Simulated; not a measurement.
# Charge state 0 of N_O in SrO (Fm-3m), part 2 of 2

Aim: the structure, spin and electronic states of N_O in SrO (Fm-3m) with charge 0. The model is a cell of 54 host atoms with 1 O taken out and 1 N put in.

Plane-wave PAW DFT, r2SCAN; relaxation and single points of a defect supercell.

So far: The starting structure; Geometry, r2SCAN.

**2. Geometry, r2SCAN (continued)**

Level of this step: plane-wave PAW DFT, r2SCAN; relaxation of all atoms of a defect supercell; PAW set soft_1.

Relaxation path:

| step | energy less that of the first step (eV) | largest force component (eV/Å) |
| --- | --- | --- |
| 1 | 0.0000 | 0.7593 |
| 2 | 0.6163 | 1.2867 |
| 3 | -0.4458 | 0.1727 |
| 4 | -0.3244 | 0.4715 |
| 5 | -0.4564 | 0.0373 |
| 6 | -0.4601 | 0.0397 |
| 7 | -0.4617 | 0.0235 |
| 8 | -0.4622 | 0.0115 |
| 9 | -0.4623 | 0.0038 |

Relaxation steps 2, 4 were tried and not accepted.

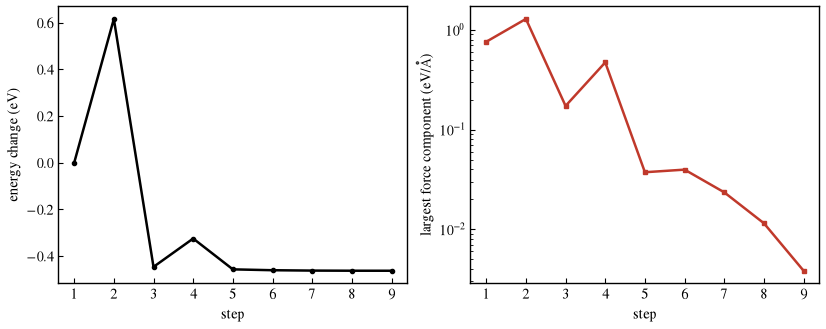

Energy and largest force along the relaxation.

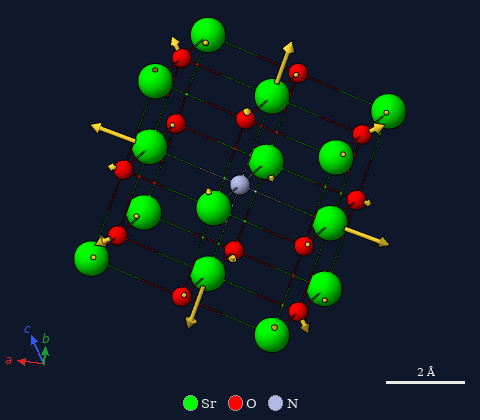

Displacements in the relaxation from the typed sites near the centre, exaggerated, the mean shift taken out; the longest in the cell stands for 0.06 Å.

The atoms that moved most (Å, from the sites as typed, ahead of the random displacement, the mean shift of all atoms taken out):

| atom | dx | dy | dz | length |
| --- | --- | --- | --- | --- |
| Sr45 | -0.001 | 0.060 | 0.005 | 0.060 |
| Sr43 | -0.060 | 0.001 | -0.005 | 0.060 |
| Sr31 | 0.001 | -0.060 | -0.005 | 0.060 |
| Sr33 | 0.060 | -0.001 | 0.005 | 0.060 |
| O30 | 0.002 | 0.001 | 0.031 | 0.031 |
| O2 | -0.001 | -0.001 | -0.031 | 0.031 |
| O12 | 0.001 | 0.023 | -0.001 | 0.023 |
| O20 | 0.000 | -0.023 | 0.001 | 0.023 |

The largest force component ends at 0.0038 eV/Å, within the tolerance of 0.02 eV/Å. The energy fell by 0.46 eV, counted from the randomly displaced start.

Neighbours of N52 at the end:

| atom | distance (Å) |
| --- | --- |
| Sr49 | 2.577 |
| Sr27 | 2.577 |
| Sr33 | 2.640 |
| Sr31 | 2.640 |
| Sr43 | 2.640 |
| Sr45 | 2.640 |
| O36 | 3.646 |
| O14 | 3.646 |
| O38 | 3.646 |
| O48 | 3.647 |
| O34 | 3.660 |
| O40 | 3.660 |
| O16 | 3.660 |
| O46 | 3.660 |
| O50 | 3.669 |
| O54 | 3.669 |

**3. Single point**

Defect states can disperse in a cell of this size, so the energy is taken again at a 2×2×2 shifted mesh, on the relaxed structure. This run also reports how far each state near the gap is spread, and the spin density at the nuclei.

The sampling is now a 2×2×2 shifted mesh.

q0_M1.point/input.yaml

```yaml
crystal:
  checkpoint: "../q0_M1.relax.run"
  host: checkpoint
basis:
  ecutwfc: 500
  xc_grid: 2
hamiltonian:
  xc: r2scan
  pseudopotentials: { kind: paw, paw: { folder: soft_1 } }
kpoints:
  mp_grid: { grid: [2, 2, 2], shift: [0.5, 0.5, 0.5] }
magnetization:
  spin_polarized: true
  initial_magnetization: 1
  spin_locking: { lock_magnetization: hard }
scf:
  occupations: { method: fermi_dirac, width: 0.01 }
  max_iter: 100
output:
  forces: true
  eigenvalues: true
  charged_corrections:
    epsilon: 3.86
    static_epsilon: 21.43
    defect_position: [0.666667, 0.666667, 0.333333]
  eigenstates: { localisation: true }
  populations: true
  efg: {}
  band_densities: [{ bands: [v1, v1] }, { bands: [c1, c1] }]
  write_density: true
  write_potential: true
  volumetric_format: npy
checkpoint:
  read: "../q0_M1.relax.run"
  write: "../q0_M1.point.run"
  compress: false
  write_wavefunctions: false
  write_every: 100000
```

Run with:

```bash
> dft run input.yaml --threads 4 --pin off --max-ram 7536MiB --backend cpu --events-out ev --progress --plain --runs-dir out
```

Numbers of over 12 decimals in the logs are rounded to 6 here.

The log of the run:

```text
[...]
crystal.checkpoint: the structure is that of <dir>, a `relax` run, at its step 9: its result, under r2scan at a charge of 0 e; 54 atoms read, 0 with a starting moment; crystal.structure_sha256 for this input is
Sr: output.efg is read without spin–orbit coupling, which moves field gradients at and beside such atoms by some per cent and up to a factor of two; PAW files take it under magnetization.noncollinear and magnetization.spin_orbit
[...]
Crystal: 54 atoms, lattice volume = 927.516 Å³
Basis set: ecut = 500 eV, 23505 PW (Γ), exchange–correlation on 160×160×160 points (8 copies of the dense FFT grid, shifted against one another)
Bands: 270, of which v1, the nominal top of the filled ones, is band 216 counted from 1 (215 counted from 0)
Symmetry: 1 space group operations
[...]
k-points: 4 of 8 (time reversal used)
[...]
Stability of the state it starts from, as read at its close in the collinear treatment: not read, because the mixer in use, unlike msr1, does not test its closes by its own steps (another_mixer); its run was given moments
Starting moments: Σ|m| = 1 μB on 54 of 54 sites; this step starts from the density that it was given
[...]
SCF iter   1: F=—  HF=-111244.187507 eV  |F-HF|=—  |Δ(HF+E_count)|=         —  Δρ=2.89e-4 (↑2.89e-4 ↓2.85e-4)  dr2=3.14e-3  dr2_τ=4.20e-5  dr2_m=3.76e-5  M=1.000 μB ∫|m|=1.120 μB  β_m=1.20  ethr=3.56e-7  ⟨swp⟩=11.5  Hψ=21919  notcnv=0  defer=32
eigensolver tolerance schedule calibrated: the retry pair's looser diagonalisation under-reported the residual by θ = 0.51 (0.13/decade); [...]
[...]
SCF iter   2: F=—  HF=-111244.186974 eV  |F-HF|=—  |Δ(HF+E_count)|=   5.32e-4  Δρ=1.60e-4 (↑1.15e-4 ↓1.60e-4)  dr2=5.59e-4  dr2_τ=1.11e-5  dr2_m=1.83e-5  M=1.000 μB ∫|m|=1.119 μB  β_m=1.20  ethr=3.56e-7  ⟨swp⟩=2.4  Hψ=3345  notcnv=0  defer=25  κ⁻¹=1.0e0(r=1)
[...]
SCF iter  13: F=-111244.189542 eV  HF=-111244.189542 eV  |F-HF|=2.18e-10  |Δ(HF+E_count)|=   2.24e-9  Δρ=1.40e-6 (↑1.26e-6 ↓1.40e-6)  dr2=3.46e-8  dr2_τ=4.80e-10  dr2_m=5.81e-10  M=1.000 μB ∫|m|=1.118 μB  ethr=1.16e-11  ⟨swp⟩=9.5  Hψ=13349  notcnv=0
SCF 1 converged in 13 iterations: F = -111244.189542 eV  dr2 = 3.46e-8
[...]
this state was not tested for a lower state beside it, because the mixer in use, unlike msr1, does not test its closes by its own steps (another_mixer; see scf.mixing.algorithm and scf.lower_state_search)
SCF converged after 13 iterations
Magnetization: 1.0000 μB (216.0000 up, 215.0000 down)
Absolute magnetization: 1.1167 μB (∫|ρ↑−ρ↓|, with the PAW one-centre terms)
[...]
Per-site moments (μB) at R_I (Å): [(-2.629563529655977e-5, 1.057633), (0.015869, 1.053009), (-2.6295516212592388e-5, 1.057582), [... 51 left out ...]
Free energy (F): -111244.189542 eV
[...]
Internal energy: -111244.189542 eV  (E = F + TS)
E sigma→0 (E₀):  -111244.189542 eV
Fermi energy:    8.817909 (↑ 9.683875, ↓ 8.817909) eV
[...]
--- Forces (eV/Å), atoms counted from 1 ---
  atom   1  Sr    -0.00392513    -0.00403225     0.00354986
  atom   2  O      0.00839334     0.00796651    -0.00665065
  [... 11 atoms left out ...]
  atom  14  O     -0.00615149     0.00728847     0.01102404
  [... 12 atoms left out ...]
  atom  27  Sr     0.02673586     0.02773983     0.02274496
  [... 3 atoms left out ...]
  atom  31  Sr    -0.00547014    -0.01054357     0.02021437
  [... 1 atom left out ...]
  atom  33  Sr     0.01028877     0.00462840    -0.01871455
  [... 2 atoms left out ...]
  atom  36  O      0.00586188    -0.00699975    -0.01125543
  [... 1 atom left out ...]
  atom  38  O      0.00674197    -0.00461440     0.00989506
  [... 4 atoms left out ...]
  atom  43  Sr    -0.00941790    -0.00572529     0.01899196
  [... 1 atom left out ...]
  atom  45  Sr     0.00538511     0.00935630    -0.01863137
  [... 3 atoms left out ...]
  atom  49  Sr    -0.02695474    -0.02764506    -0.02334375
  [... 2 atoms left out ...]
  atom  52  N     -0.00020607     0.00271311    -0.00193933
  [... 2 atoms left out ...]
  max |Σ_I F_I| component: 3.21e-3 eV/Å
--- PAW observables at the nuclei: V_zz in 10²¹ V/m², potentials from the cell's mean, atoms counted from 1 ---
  [... 26 lines on atoms farther from the defect left out ...]
  atom  14  O  V_zz =    +0.176998   η = 0.1305   by run symmetry: allowed
            electrostatic potential = -625.919992 V   contact ρ = 2155.764549 e/Å³   contact ρ_s (e/Å³): all electrons +0.003795, valence +0.008600
  [... 24 lines on atoms farther from the defect left out ...]
  atom  27  Sr V_zz =    +4.264108   η = 0.0022   by run symmetry: allowed
[...]
atom  31  Sr V_zz =    -2.689692   η = 0.0478   by run symmetry: allowed
[...]
atom  33  Sr V_zz =    -2.695889   η = 0.0465   by run symmetry: allowed
[...]
atom  36  O  V_zz =    +0.179333   η = 0.1507   by run symmetry: allowed
[...]
atom  38  O  V_zz =    +0.176560   η = 0.1311   by run symmetry: allowed
[...]
atom  43  Sr V_zz =    -2.686801   η = 0.0454   by run symmetry: allowed
[...]
atom  45  Sr V_zz =    -2.687711   η = 0.0477   by run symmetry: allowed
[...]
atom  49  Sr V_zz =    +4.272940   η = 0.0054   by run symmetry: allowed
[...]
atom  52  N  V_zz =   +12.604576   η = 0.0012   by run symmetry: allowed
[...]
--- Band table (eV; the first three rows and the last of 8) ---
[...]
[... further k-points left out ...]
--- Löwdin populations: 54 sites ---
  site symbol       q [e]    m [muB]
     0     Sr      8.3328    -0.0000
     1      O      7.3701     0.0163
  [... 11 atoms left out ...]
    13      O      7.3748     0.0029
  [... 12 atoms left out ...]
    26     Sr      8.3220     0.0131
  [... 3 atoms left out ...]
    30     Sr      8.3450    -0.0038
  [... 1 atom left out ...]
    32     Sr      8.3450    -0.0038
  [... 2 atoms left out ...]
    35      O      7.3748     0.0029
  [... 1 atom left out ...]
    37      O      7.3748     0.0029
  [... 4 atoms left out ...]
    42     Sr      8.3450    -0.0038
  [... 1 atom left out ...]
    44     Sr      8.3450    -0.0038
  [... 3 atoms left out ...]
    48     Sr      8.3220     0.0131
  [... 2 atoms left out ...]
    51      N      6.3662     0.9345
  [... 2 atoms left out ...]
  spilling = 0.018214 (of n_electrons = 431.000000)
--- Band densities, each state counted as filled ---
  window                                       electrons  max residual (eV)  cut levels
  bands: [v1, v1]                    1.000000 + 1.000000             3.4e-4           0
  bands: [c1, c1]                    1.000000 + 1.000000             4.9e-4           0
```

It took 4.9 min on 4 threads of Intel Xeon Platinum 8259CL at 2.50GHz (Skylake/Cascade Lake), shared host; peak memory 6.5 GiB.

Under r2SCAN at a 2×2×2 shifted mesh the largest force component on this structure is 0.03 eV/Å.

States next to the filling edge at the first k-point, on the run's own zero (eigenstates.tsv). The participation number counts the atoms that a state is spread over, of 54; bands count from 0.

| spin | band | energy (eV) | occupation | participation | largest share on | share |
| --- | --- | --- | --- | --- | --- | --- |
| down | 209 | 7.342 | 1.00 | 21.8 | O50 | 0.08 |
| down | 210 | 7.343 | 1.00 | 23.0 | O22 | 0.08 |
| down | 211 | 7.414 | 1.00 | 24.2 | O28 | 0.06 |
| down | 212 | 7.422 | 1.00 | 22.9 | O6 | 0.06 |
| down | 213 | 8.162 | 1.00 | 1.9 | N52 | 0.72 |
| down | 214 | 8.189 | 1.00 | 2.0 | N52 | 0.71 |
| down | 215 | 9.481 | 0.00 | 1.9 | N52 | 0.72 |
| down | 216 | 11.785 | 0.00 | 49.4 | Sr47 | 0.03 |
| down | 217 | 11.797 | 0.00 | 49.4 | Sr27 | 0.03 |
| down | 218 | 11.816 | 0.00 | 49.5 | Sr5 | 0.03 |
| down | 219 | 12.276 | 0.00 | 49.0 | Sr5 | 0.03 |
| up | 210 | 7.342 | 1.00 | 22.0 | O50 | 0.08 |
| up | 211 | 7.342 | 1.00 | 22.4 | O22 | 0.08 |
| up | 212 | 7.409 | 1.00 | 23.6 | O28 | 0.06 |
| up | 213 | 7.424 | 1.00 | 24.6 | O6 | 0.05 |
| up | 214 | 7.805 | 1.00 | 2.3 | N52 | 0.66 |
| up | 215 | 7.838 | 1.00 | 2.4 | N52 | 0.64 |
| up | 216 | 11.778 | 0.00 | 49.4 | Sr33 | 0.03 |
| up | 217 | 11.793 | 0.00 | 49.4 | Sr27 | 0.03 |
| up | 218 | 11.809 | 0.00 | 49.4 | Sr5 | 0.03 |
| up | 219 | 12.268 | 0.00 | 49.0 | Sr27 | 0.03 |
| up | 220 | 12.278 | 0.00 | 49.0 | Sr33 | 0.03 |

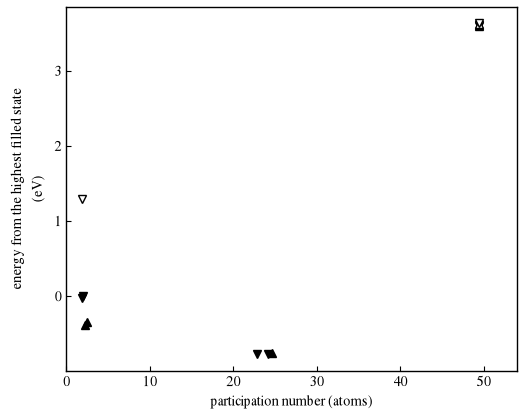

States next to the filling edge at the first k-point: energy against spread. Filled marks are occupied, open marks empty; triangles up and down are the spins.

Under r2SCAN at the first k-point of a 2×2×2 shifted mesh, the highest filled state is spin down, spread over 2 of 54 atoms, and the lowest empty one, 1.29 eV above it, is spin down, spread over 2 of 54 atoms.

Valence electrons by atom (Löwdin), nearest atoms first, with the excess over far atoms of the same element, which can also hold differences between inequivalent host sites (the log counts sites from 0):

| atom | distance from the centre (Å) | electrons | excess |
| --- | --- | --- | --- |
| N52 | 0.01 | 6.366 | - |
| Sr49 | 2.57 | 8.322 | -0.011 |
| Sr27 | 2.58 | 8.322 | -0.011 |
| Sr33 | 2.64 | 8.345 | 0.012 |
| Sr31 | 2.64 | 8.345 | 0.012 |
| Sr45 | 2.64 | 8.345 | 0.012 |
| Sr43 | 2.64 | 8.345 | 0.012 |
| O38 | 3.64 | 7.375 | -0.001 |

The largest moments in the atoms' spheres: N52 0.78, Sr49 0.02, Sr27 0.02, O2 0.02, O30 0.02, O36 0.00 μB.

Isotropic hyperfine couplings from the contact spin densities (Fermi contact term with core polarisation, no dipolar part), the largest:

| atom | isotope | distance from the centre (Å) | contact spin density (e/Å³) | A (MHz) |
| --- | --- | --- | --- | --- |
| Sr49 | 87Sr | 2.57 | 1.09 | -31.2 |
| Sr27 | 87Sr | 2.58 | 1.08 | -31.2 |
| N52 | 14N | 0.01 | 0.484 | 23.2 |
| Sr31 | 87Sr | 2.64 | -0.205 | 5.9 |
| Sr45 | 87Sr | 2.64 | -0.205 | 5.9 |
| Sr33 | 87Sr | 2.64 | -0.205 | 5.9 |
| Sr43 | 87Sr | 2.64 | -0.205 | 5.9 |
| O2 | 17O | 5.12 | 0.0467 | -4.2 |
| O30 | 17O | 5.13 | 0.0465 | -4.2 |
| Sr5 | 87Sr | 7.74 | 0.0288 | -0.8 |

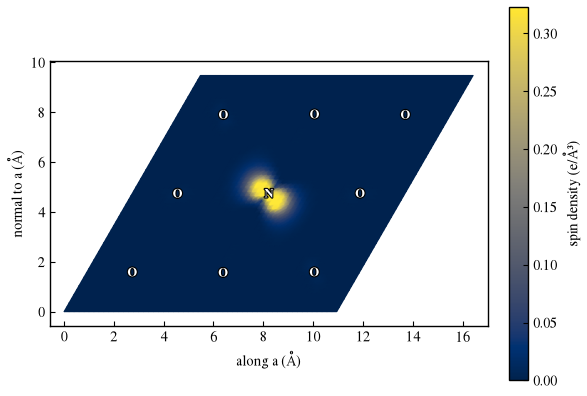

Spin density in the ac plane at fractional y = 0.667, through the centre, with atoms of O and N within 0.45 Å of it.

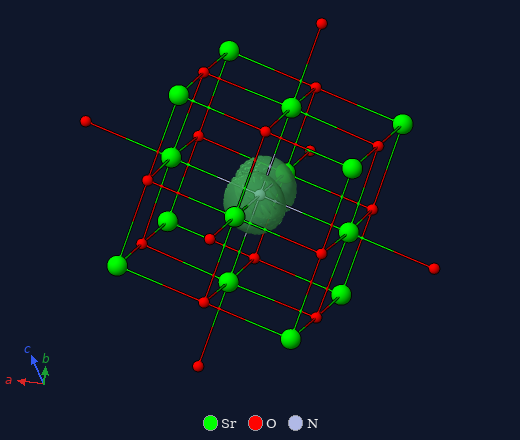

Surface of spin density = 0.044 e/Å³, which holds about 70 % of the integral of its size. Atoms within 5.5 Å of the centre are drawn.

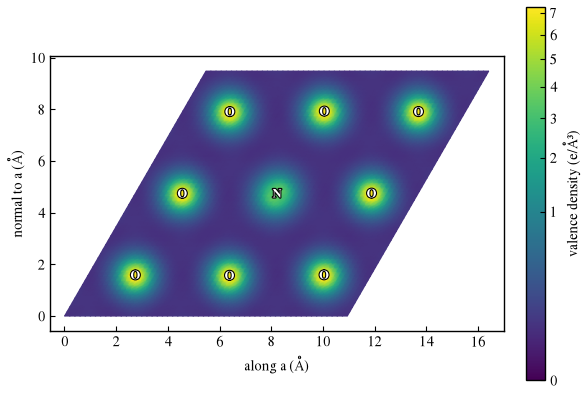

Valence density in the ac plane at fractional y = 0.667, through the centre, with atoms of O and N within 0.45 Å of it. It is the smooth field of the valence electrons, not physical close to the nuclei. The colour scale is stretched toward low values.

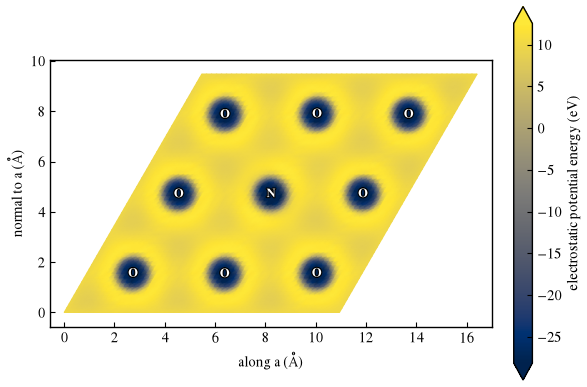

Electrostatic potential energy in the ac plane at fractional y = 0.667, through the centre, with atoms of O and N within 0.45 Å of it. With pseudopotentials it is smooth inside the atoms' cores, unlike the true potential.

From the caveats of place-levels on the r2SCAN run of this state at a 2×2×2 shifted mesh, each cut to its opening words:

- charge 0 (1 μB): its alignment with the host at atomic sites is doubtful: the cell is too small to show whether the defect's potential has decayed: take a larger one
- charge 0 (1 μB): flagged: stability check not made

**4. Summary of results**

```yaml
charge: 0
total_moment: 1.00 μB, locked in the input
energy_gained_in_the_first_finished_relaxation_of_this_state_as_set_up: 0.46 eV, from the randomly displaced start
largest_displacement_from_the_ideal_sites: 0.06 Å
neighbours_of_n52: Sr 2.58, Sr 2.58, Sr 2.64, Sr 2.64, Sr 2.64, Sr 2.64 Å
move_of_n52_off_its_site: 0.00 Å
highest_filled_state_at_the_first_k_point: spin down, spread over 2 of 54 atoms
lowest_empty_state_at_the_first_k_point: 1.29 eV above it, spin down, spread over 2 of 54 atoms
largest_moment_in_an_atom_s_sphere: 0.78 μB on N52
largest_contact_hyperfine_coupling: -31 MHz (87Sr, Sr49)
```

In words: At charge 0 the cell relaxes by 0.46 eV from its start (a figure that depends in part on that start) in its first finished relaxation; after the last one (r2SCAN) atoms stand up to 0.06 Å from the ideal sites; at the first k-point the highest filled state is spread over 2 of 54 atoms and the lowest empty one lies 1.29 eV above it. place-levels (r2SCAN) holds charge 0 at 1 μB, and puts (0/−1) at 1.83 eV above the valence top, with a gap of 3.80 eV. The energy fell by 0.462 eV from the randomly displaced start; against the sites as typed, Sr45 ends farthest off, by 0.06 Å, once the mean shift is taken out. Limits: r2SCAN makes the gap too small and tends to spread out bound carriers.

[Logs are printed without paths, hosts, clocks, repeated set-up lines and the standing remarks that a program may print on its own settings, such as how far it seeks lower states.]

[Hosts, paths, dates, database ids (printed as entryN), source tags and the programs' standing remarks are cut or masked in the printed files.]

[A defect's name tells the site on which it was built; relaxed atoms can leave that site.]

[For some hosts the program warned that the k-mesh of the response run may be too coarse for force constants and the static dielectric constant; such warnings are not shown here.]
